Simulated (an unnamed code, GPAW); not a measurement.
# Angle-resolved view of the (111) face of Si2Ni (9-atom slab), part 2 of 3

Aim: the bands that angle-resolved photoemission would see on the (111) face of Si2Ni (9-atom slab), and the vacuum level.

The unnamed code and GPAW 26.7.0; DFT, PBE, plane-wave PAW, default files, scalar-relativistic.

So far. Step 2 (The crystal that the slab is cut from): At this lattice the functional leaves a pressure of 3.1 GPa, which widens the bands against the functional's own equilibrium. The starting moments died away, so the state found is non-magnetic.

## (4) Bands by layer

The main run: bands along the zone's path, each state's share in the top and middle regions, the DOS and the planar potential.

Input file input.yaml:

```yaml
crystal:
  lattice:
    - [3.8226192591, 0.0, 0.0]
    - [1.9113096295, 3.3104853874, 0.0]
    - [0.0, 0.0, 20.8028888881]
  atoms:
    - { symbol: Si, position: [0.6666666667, 0.6666666667, 0.6838058353] }
    - { symbol: Ni, position: [0.0, 1.0, 0.6493206334], spin: 1.0 }
    - { symbol: Si, position: [0.3333333333, 0.3333333333, 0.6144489614] }
    - { symbol: Si, position: [0.0, 0.0, 0.537508679] }
    - { symbol: Ni, position: [0.3333333333, 0.3333333333, 0.5], spin: 1.0 }
    - { symbol: Si, position: [0.6666666667, 0.6666666667, 0.462491321] }
    - { symbol: Si, position: [0.3333333333, 0.3333333333, 0.3855510386] }
    - { symbol: Ni, position: [0.6666666667, 0.6666666667, 0.3506793666], spin: 1.0 }
    - { symbol: Si, position: [0.0, 1.0, 0.3161941647] }
magnetization:
  spin_polarized: true
kpoints:
  mp_grid: { grid: [12, 12, 1] }
scf:
  occupations: { method: fermi_dirac, width: 0.05 }
  n_extra_bands: 9
hamiltonian:
  xc: pbe
  pseudopotentials: { kind: paw }
output:
  forces: true
  write_potential: true
  volumetric_format: []
  dos:
    projected: true
    de: 0.05
    e_range: [-30, 12]
    method: { smearing: { sigma: 0.15, scheme: gaussian } }
  eigenstates:
    kpoints:
      - [-0.33333333, 0.33333333, 0.0]
      - [-0.36666667, 0.31666667, 0.0]
      - [-0.4, 0.3, 0.0]
      - [-0.43333333, 0.28333333, 0.0]
      - [-0.46666667, 0.26666667, 0.0]
      - [0.5, 0.25, 0.0]
      # [... 40 more points ...]
      - [-0.36666667, 0.26666667, 0.0]
      - [-0.35, 0.3, 0.0]
    e_range: [-8.0, 4.0]
    unfold:
      supercell_matrix: [[1, 0, 0], [0, 1, 0], [0, 0, 1]]
      layers:
        axis: 3
        edges: [0.123914, 0.424021, 0.424121, 0.575878, 0.575978, 0.876086]
```

Started as:

```bash
$ dft run input.yaml --threads 4 --pin off --max-ram 14336MiB --backend cpu --events-out ev --progress --plain --runs-dir out
```

Numbers of over 12 decimals in the logs are rounded to 6 here.

What it wrote:

```text
[...]
Crystal: 9 atoms, lattice volume = 263.255 Å³
Basis set: ecut = 420 eV, 5169 PW (Γ), exchange–correlation on 54×54×288 points (8 copies of the dense FFT grid, shifted against one another)
Bands: 48, of which v1, the nominal top of the filled ones, is band 39 counted from 1 (38 counted from 0)
Symmetry: 12 space group operations
[...]
k-points: 19 of 144
[...]
Starting moments: Σ|m| = 3 μB on 3 of 9 sites
[...]
SCF iter   1: F=—  HF=-21332.319753 eV  |F-HF|=—  |Δ(HF+E_count)|=         —  Δρ=5.68e-2 (↑5.68e-2 ↓3.93e-2)  dr2=5.56e0  dr2_m=4.79e0  M=0.100 μB ∫|m|=0.493 μB  β_m=0.30  ethr=3.10e-3  ⟨swp⟩=12.0  Hψ=10073  notcnv=0
[...]
SCF iter  14: F=-21335.641185 eV  HF=-21335.641185 eV  |F-HF|=9.35e-10  |Δ(HF+E_count)|=  6.55e-10  Δρ=3.74e-7 (↑3.09e-7 ↓3.74e-7)  dr2=9.97e-10  dr2_m=1.30e-11  M=0.000 μB ∫|m|=0.000 μB  ethr=4.48e-12  ⟨swp⟩=19.2  Hψ=14927  notcnv=0
SCF 1 converged in 14 iterations: F = -21335.641185 eV  dr2 = 9.97e-10
[...]
SCF converged after 14 iterations
Magnetization: 0.0000 μB (39.0000 up, 39.0000 down)
Absolute magnetization: 0.0000 μB (∫|ρ↑−ρ↓|, with the PAW one-centre terms)
[...]
Per-site moments (μB) at R_I (Å): [(2.2972193843481583e-6, 0.957272), (2.8477453053038555e-6, 0.957272), (9.4192544809508e-8, 0.958302), (2.2467400899162893e-7, 0.959480), (8.727768546780479e-7, 0.965607), (2.2467400913595432e-7, 0.959480), (9.419254520438736e-8, 0.958302), (2.8477453049546907e-6, 0.957272), (2.2972193845574788e-6, 0.957272)]
Free energy (F): -21335.641185 eV
[...]
Internal energy: -21335.611361 eV  (E = F + TS)
E sigma→0 (E₀):  -21335.626273 eV
Entropy (-TS):   -0.029824 eV (-3.314 meV/atom)
Fermi energy:    3.461958 eV
[...]
--- Forces (eV/Å), atoms counted from 1 ---
  atom   1  Si     0.00000000     0.00000000    -0.00482893
  atom   2  Ni    -0.00000000    -0.00000000    -0.00907440
  atom   3  Si    -0.00000000    -0.00000000     0.00379072
  atom   4  Si     0.00000000     0.00000000     0.14372799
  atom   5  Ni     0.00000000     0.00000000     0.00000000
  atom   6  Si    -0.00000000    -0.00000000    -0.14372799
  atom   7  Si     0.00000000     0.00000000    -0.00379072
  atom   8  Ni     0.00000000     0.00000000     0.00907440
  atom   9  Si     0.00000000    -0.00000000     0.00482893
  max |Σ_I F_I| component: 3.70e-17 eV/Å
--- Band table (eV; the first three rows and the last of 38) ---
  k-point 0 ↑: bands = [... 35 lower, 3.9401, 3.9401, 4.2353, 4.6551, 5.0966, 5.1690, 5.1690, 5.3956, ... 5 higher]
  k-point 1 ↑: bands = [... 35 lower, 3.0874, 3.6161, 4.2888, 4.3444, 4.6744, 4.8666, 4.9852, 5.1935, ... 5 higher]
  k-point 2 ↑: bands = [... 35 lower, 2.2892, 2.9641, 2.9709, 3.8949, 4.0059, 4.4605, 4.7306, 5.5760, ... 5 higher]
  k-point 18 ↓: bands = [... 35 lower, 0.7522, 1.4736, 2.3282, 2.3282, 3.1277, 3.1277, 4.9811, 5.7237, ... 5 higher]
```

The job ended after 19 s (4 threads of Intel Xeon 6975P-C (Granite Rapids), shared host; peak memory 0.98 GiB; 70 s of CPU time).

Numbers from this step:

| Quantity | Value |
| --- | --- |
| zero of energy | Fermi level |
| share of occupied states in no projected shell | 0.0198 of the occupied states in the window |
| DOS at the Fermi level | 3.538 states/eV/cell |

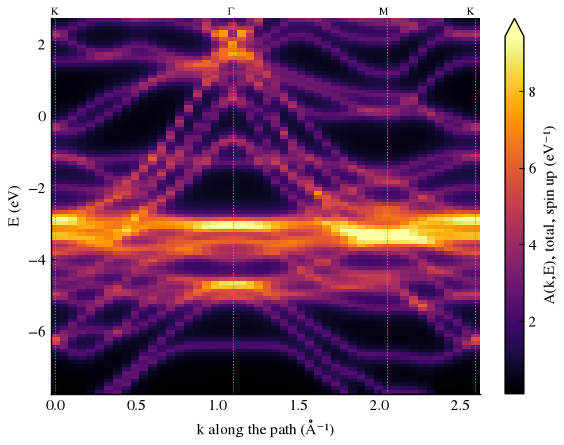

A(k,E), total, spin up over k along the path and E. Zero: Fermi level.

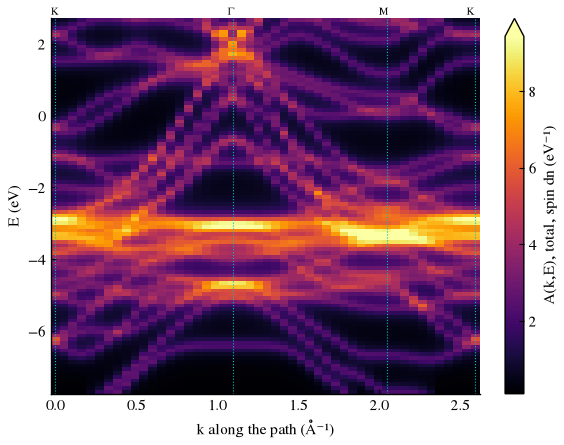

A(k,E), total, spin dn over k along the path and E. Zero: Fermi level.

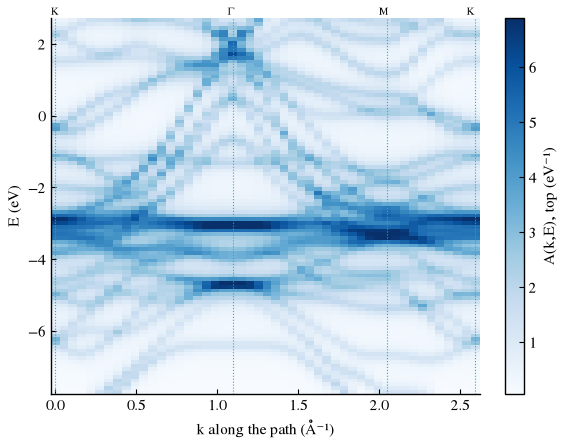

A(k,E), top over k along the path and E. Zero: Fermi level.

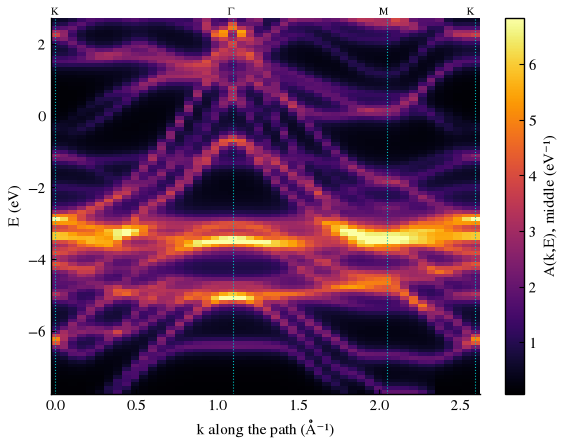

A(k,E), middle over k along the path and E. Zero: Fermi level.

Peaks of A(k,E) at the labelled points: for each region the eleven nearest the zero at most, each over 6 % of that point's highest, and the highest may be left out; weight and spread sum the levels within three half widths or 0.3 eV, so near peaks share levels. Peaks of the spectral function, the first 40 of 96 rows:

| point | weight on | E (eV) | A (1/eV) | weight near the peak | rms spread of levels (eV) |
| --- | --- | --- | --- | --- | --- |
| K | total | -4.62 | 6.644 | 8 | 0.338 |
| K | total | -4.16 | 7.123 | 6 | 0.174 |
| K | total | -3.8 | 11.58 | 12 | 0.307 |
| K | total | -3.36 | 17.11 | 12 | 0.2 |
| K | total | -2.9 | 21.07 | 12 | 0.131 |
| K | total | -2 | 5.54 | 2 | 0 |
| K | total | -1.14 | 9.231 | 4 | 0 |
| K | total | -0.34 | 9.028 | 4 | 0 |
| K | total | 1.52 | 4.755 | 2 | 0 |
| K | total | 2.26 | 8.818 | 4 | 0 |
| K | top | -5 | 3.274 | 2.137 | 0.185 |
| K | top | -4.62 | 2.392 | 2.345 | 0.262 |
| K | top | -3.8 | 3.753 | 3.272 | 0.255 |
| K | top | -3.36 | 5.305 | 4.491 | 0.201 |
| K | top | -2.92 | 7.173 | 5.318 | 0.209 |
| K | top | -2 | 2.167 | 0.805 | 0 |
| K | top | -1.14 | 3.3 | 1.415 | 0 |
| K | top | -0.34 | 4.197 | 1.89 | 0 |
| K | top | 1.52 | 1.571 | 0.663 | 0 |
| K | top | 2.26 | 2.506 | 1.125 | 0 |
| K | middle | -4.62 | 1.858 | 3.308 | 0.383 |
| K | middle | -4.18 | 4.244 | 3.296 | 0.262 |
| K | middle | -3.82 | 4.074 | 3.165 | 0.246 |
| K | middle | -3.36 | 6.494 | 3.018 | 0.146 |
| K | middle | -2.9 | 6.806 | 3.073 | 0.061 |
| K | middle | -2 | 1.204 | 0.389 | 0 |
| K | middle | -1.14 | 2.628 | 1.168 | 0 |
| K | middle | -0.34 | 0.632 | 0.219 | 0 |
| K | middle | 1.52 | 1.611 | 0.673 | 0 |
| K | middle | 2.26 | 3.8 | 1.748 | 0 |
| Γ | total | -3.8 | 8.837 | 8 | 0.219 |
| Γ | total | -3.48 | 12.44 | 10 | 0.254 |
| Γ | total | -3.04 | 19.55 | 14 | 0.204 |
| Γ | total | -1.3 | 5.13 | 2 | 0 |
| Γ | total | -0.68 | 9.185 | 4 | 0 |
| Γ | total | 0.48 | 10.16 | 6 | 0.139 |
| Γ | total | 0.74 | 7.306 | 6 | 0.139 |
| Γ | total | 1.2 | 6.862 | 6 | 0.352 |
| Γ | total | 1.7 | 15.6 | 12 | 0.168 |
| Γ | total | 2 | 14.84 | 12 | 0.168 |

The DOS has structure finer than the step of the table below, so its rows give means over 1 eV, whole bins alone (the curve runs from -15.3 to 2.42 eV). Peaks (eV: height): total -8.2: 5.08, -5.0: 9.45, -3.1: 18.5, 0.1: 5.00; Ni 3d -3.1: 16.4; Si 3p -5.0: 4.24, -3.7: 2.37, -1.2: 3.58, 0.1: 2.40; Si 3s -10.8: 1.17, -10.2: 1.44, -9.4: 1.57, -8.2: 2.67; Ni 4s -12.3: 0.298, -11.8: 0.268, -10.8: 0.300, -3.4: 0.357.

* holds the states left over by the projection beside any projected weight of its own. Table of DOS by E, zero at the Fermi level; means over each step; values in states/eV/cell:

```
E (eV)   total    Ni 3d    Si 3p   Si 3s    Ni 4s   Ni 4p*
   -14  0.0189        0  0.00150  0.0107  0.00654   9.5e-6
   -13   0.528   6.6e-4   0.0857   0.289    0.150   5.1e-4
   -12    1.14  0.00685    0.296   0.605    0.225  0.00459
   -11    1.50   0.0292    0.454   0.797    0.212  0.00994
   -10    1.89   0.0612    0.557    1.09    0.165   0.0163
    -9    1.90    0.105    0.584    1.12   0.0632   0.0196
    -8    2.85    0.364    0.896    1.49   0.0794   0.0288
    -7    2.18    0.462    0.831   0.773   0.0885   0.0221
    -6    2.49    0.647     1.35   0.370   0.0963   0.0301
    -5    6.82     3.20     3.08   0.301    0.147   0.0875
    -4    8.53     5.98     1.97   0.287    0.161    0.135
    -3    14.0     11.7     1.49   0.280    0.260    0.284
    -2    5.68     2.86     2.19   0.300   0.0977    0.231
    -1    3.56     1.08     1.91   0.307   0.0297    0.234
     0    3.12    0.862     1.54   0.531   0.0349    0.153
     1    3.65    0.762     1.87   0.725   0.0463    0.248
```

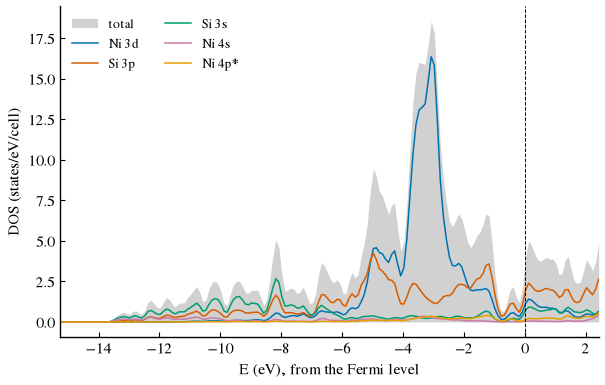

DOS, plotted against E.

This run's widths, added to any smearing of the DOS itself: Gaussian 0.6 eV, Lorentzian 0.05 eV. Table of intensity by binding energy, zero at the Fermi level; values in % of the maximum within 13 eV:

```csv
binding energy (eV),21.2 eV,40.8 eV,100 eV,1486.7 eV,5950 eV
-1,0.171,0.144,0.130,0.148,0.269
0,4.92,3.59,2.90,3.89,10.3
1,17.5,12.7,10.7,12.7,26.3
2,31.9,27.4,25.3,27.1,40.6
3,93.6,94.4,94.0,93.5,94.1
4,46.9,43.9,42.8,44.4,54.4
5,37.9,30.8,28.5,31.4,47.9
6,11.9,8.30,6.63,9.79,29.9
7,10.1,7.32,4.98,10.7,46.7
8,15.2,10.6,5.84,17.8,92.2
9,9.57,6.21,2.89,11.7,66.5
10,8.84,5.57,2.42,11.5,69.9
11,5.71,4.33,1.83,9.26,59.3
12,-,2.95,1.17,6.80,46.0
13,-,1.39,0.535,3.63,25.9
14,-,0.0913,0.0441,0.213,1.43
15,-,0.0269,0.0186,0.0430,0.209
```

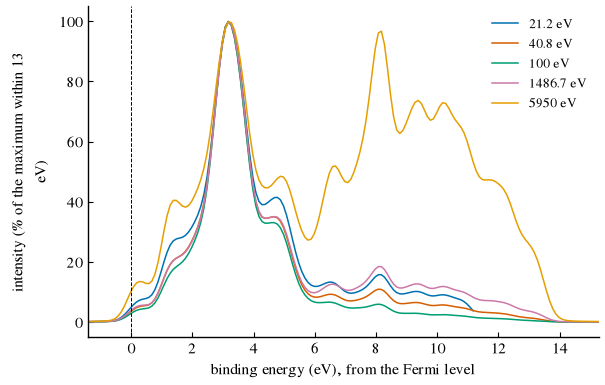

Intensity against binding energy.

Maxima picked by a test of local sharpness, so broad peaks and shoulders can be missing; peaks within 0.45 eV of a curve's cut are left out. Valence peaks, by row:

| photon energy (eV) | binding energy (eV) | height (% of the maximum within 13 eV) | main shell | its share (%) |
| --- | --- | --- | --- | --- |
| 21.2 | 10.2 | 9.076 | Si 3s | 67.42 |
| 21.2 | 9.3 | 10.19 | Si 3s | 68.33 |
| 21.2 | 8.15 | 15.84 | Si 3s | 58.37 |
| 21.2 | 6.5 | 13.32 | Si 3p | 36.8 |
| 21.2 | 4.75 | 41.53 | Ni 3d | 66.18 |
| 21.2 | 3.2 | 100 | Ni 3d | 90.82 |
| 40.8 | 9.3 | 6.509 | Si 3s | 72.55 |
| 40.8 | 8.1 | 10.97 | Si 3s | 59.22 |
| 40.8 | 6.5 | 9.251 | Ni 3d | 46.17 |
| 40.8 | 4.65 | 35.02 | Ni 3d | 82.82 |
| 40.8 | 3.2 | 100 | Ni 3d | 95.86 |
| 100 | 8.1 | 5.938 | Ni 3d | 47.92 |
| 100 | 3.2 | 100 | Ni 3d | 97.91 |
| 1487 | 10.2 | 11.85 | Si 3s | 81.27 |
| 1487 | 9.35 | 12.71 | Si 3s | 85.91 |
| 1487 | 8.1 | 18.54 | Si 3s | 77.09 |
| 1487 | 6.6 | 12.61 | Si 3s | 50.43 |
| 1487 | 4.7 | 35.09 | Ni 3d | 82.12 |
| 1487 | 3.2 | 100 | Ni 3d | 94.03 |
| 5950 | 10.2 | 73.06 | Si 3s | 81.4 |
| 5950 | 9.35 | 73.71 | Si 3s | 91.4 |
| 5950 | 8.15 | 97.2 | Si 3s | 90.89 |
| 5950 | 6.65 | 52.07 | Si 3s | 75.92 |
| 5950 | 4.9 | 48.54 | Ni 3d | 37.73 |
| 5950 | 3.2 | 100 | Ni 3d | 64.32 |
| 5950 | 1.4 | 40.63 | Si 3s | 57.58 |
| 5950 | 0.3 | 13.51 | Si 3s | 68.09 |

From the Fermi level. Table of planar mean, electrostatic potential by z:

```csv
z (Å),"planar mean, electrostatic potential (eV)"
0,4.47
1,4.47
2,4.47
3,4.46
4,4.43
5,3.96
6,-2.30
7,-14.3
8,-11.1
9,-4.13
10,-13.3
11,-12.0
12,-3.28
13,-13.1
14,-13.0
15,0.307
16,4.17
17,4.45
18,4.46
19,4.47
20,4.47
```

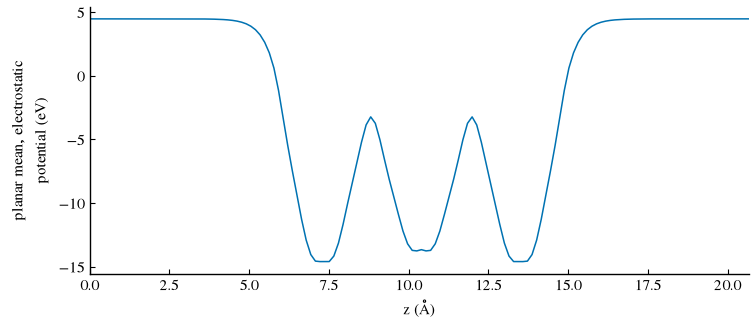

Planar mean, electrostatic potential, plotted against z.

The intensity has structure finer than the step of the table below, so its rows give means over 2 eV, whole bins alone (the curve runs from -15.3 to 1.43 eV). Peaks (eV: height): Si K-beta -4.9: 100.0, -1.5: 82.0; Si K-beta, E along x -4.9: 108, -1.8: 83.8; Si K-beta, E along y -4.9: 108, -1.8: 83.8; Si K-beta, E along z -8.2: 34.6, -5.0: 85.6, -1.3: 88.2; Si L2,3 -9.4: 72.4, -8.2: 99.4, -1.3: 26.5.

Shapes are the site's partial DOS without matrix elements, which overweights lines from ligand s bands. Intensity against emission energy less the core level's binding energy, zero at the Fermi level; means over each step; values in % of the unpolarised maximum:

```
emission energy less the core level's binding energy (eV)  Si K-beta  Si K-beta, E along x  Si K-beta, E along y  Si K-beta, E along z  Si L2,3  Ni L-alpha
                                                      -14       1.74                  1.68                  1.68                  1.86     4.08       0.202
                                                      -12       10.6                  10.6                  10.6                  10.5     30.8       0.415
                                                      -10       20.6                  21.7                  21.7                  18.6     60.5        1.19
                                                       -8       28.1                  29.2                  29.2                  25.9     65.0        3.91
                                                       -6       58.8                  59.8                  59.8                  56.8     25.4        12.8
                                                       -4       75.6                  77.3                  77.3                  72.3     15.6        62.8
                                                       -2       70.5                  73.1                  73.1                  65.3     18.8        40.7
                                                        0       23.6                  22.5                  22.5                  23.7     5.62        5.04
```

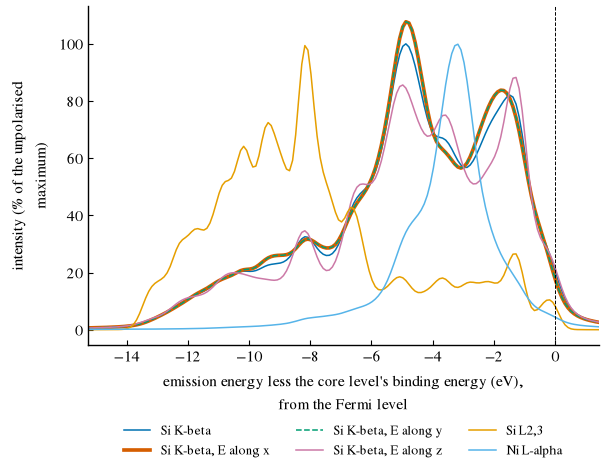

Intensity, plotted against emission energy less the core level's binding energy.

Sums over each group's atoms; left-over states aren't shared out by site. Site centres, by row:

```
       group  element  shell  occupied states  centre of occupied part (eV)  centre up to the window's top (eV)
     layer 1       Si     3s            1.529                        -7.018                              -6.304
     layer 1       Si     3p            2.603                        -3.608                              -2.166
     layer 2       Ni     4s           0.5946                        -7.383                              -6.243
     layer 2       Ni     3d            8.928                        -3.377                              -3.116
     layer 3       Si     3s            1.251                        -8.646                              -6.385
     layer 3       Si     3p            2.767                        -5.187                              -4.249
      middle       Si     3s             2.59                        -8.499                              -6.474
      middle       Si     3p            5.448                        -5.206                              -3.887
      middle       Ni     4s            0.601                        -7.919                              -7.173
      middle       Ni     3d            8.917                        -3.782                               -3.46
other layers       Si     3s            2.779                         -7.75                              -6.344
other layers       Si     3p            5.371                        -4.421                              -3.127
other layers       Ni     4s           0.5946                        -7.383                              -6.243
other layers       Ni     3d            8.928                        -3.377                              -3.116
```

Recipe: projected DOS times atomic cross section and asymmetry factor (linear light, 10° from the polarisation), occupied states only, Fermi edge at 300 K, a Lorentzian width of 0.05 eV growing by 0 eV per eV of binding energy, and a resolution of 0.6 eV. Each atom is damped by exp[−depth/(λ cos θ)], θ = 0° from the normal, λ from the universal curve. Curves are cut 10 eV under the photon energy, above any shell that the free atom's threshold puts out of reach, or at the lower edge of the window: 11.2 eV at 21.2 eV, 15.3 eV at 40.8 eV, 15.3 eV at 100 eV, 15.3 eV at 1486.7 eV and 15.3 eV at 5950 eV. A star in tables and legends marks shells that hold the states left over by the projection (2.0 % of the filled ones), a stand-in for orbitals that the files don't project on. Matrix elements of the solid and inelastic losses aren't modelled, nor non-dipole terms, which matter above 3 keV.

How the area divides among the shells (%):

```csv
shell,21.2 eV,40.8 eV,100 eV,1486.7 eV,5950 eV
Si 3s,13.6,12.3,4.5,24.4,62.1
Si 3p,20.3,10.4,7.0,5.4,2.7
Ni 4s,0.7,0.7,0.3,3.6,15.9
Ni 4p*,1.6,0.1,0.0,0.5,0.7
Ni 3d,63.8,76.6,88.1,66.1,18.7
```

Cross sections used, in Mb an electron:

```csv
shell,21.2 eV,40.8 eV,100 eV,1486.7 eV,5950 eV
Si 3s,0.13,0.19,0.076,5.3e-4,1.6e-5
Si 3p,0.15,0.14,0.070,8.8e-5,7.5e-7
Ni 4s,0.034,0.053,0.026,3.6e-4,1.9e-5
Ni 4p*,0.100,0.012,0.0057,9.0e-5,1.8e-6
Ni 3d,0.56,1.1,0.81,6.8e-4,3.0e-6
```

Regions along c: top from 12.0 to 18.2 Å, middle from 8.8 to 12.0 Å.

States with weight above 0.08 nearest the zero at K of the zone, within the window kept, -8.0 to 2.7 eV (levels that the program groups as degenerate share a row):

| E (eV) | weight, total | weight, top | weight, middle | spin |
| --- | --- | --- | --- | --- |
| -1.99 | 1.00 | 0.40 | 0.19 | down |
| -1.99 | 1.00 | 0.40 | 0.19 | up |
| -1.13 | 2.00 | 0.71 | 0.58 | down |
| -1.13 | 2.00 | 0.71 | 0.58 | up |
| -0.33 | 2.00 | 0.94 | 0.11 | down |
| -0.33 | 2.00 | 0.94 | 0.11 | up |
| 1.52 | 1.00 | 0.33 | 0.34 | down |
| 1.52 | 1.00 | 0.33 | 0.34 | up |
| 2.26 | 2.00 | 0.56 | 0.87 | down |
| 2.26 | 2.00 | 0.56 | 0.87 | up |

The largest force component on a free atom is 0.009 eV/Å, so the atoms are at rest for these settings too. The starting moments died away, so the state found is non-magnetic. At the Fermi level the DOS is 3.54 states/eV a cell, and on the broadened curves Si 3p holds 49 % of the total there.

[end of part 2 of 3]

[Logs are printed without paths, hosts, clocks, repeated set-up lines and the standing remarks that a program may print on its own settings, such as how far it seeks lower states.]

[Hosts, paths, dates, database ids (printed as entryN), source tags and the programs' standing remarks are cut or masked in the printed files.]

[Maps of the electrostatic potential energy from the unnamed code leave out the sawtooth potential of an applied field or a dipole correction, so their vacuum need not be flat; work functions include it.]
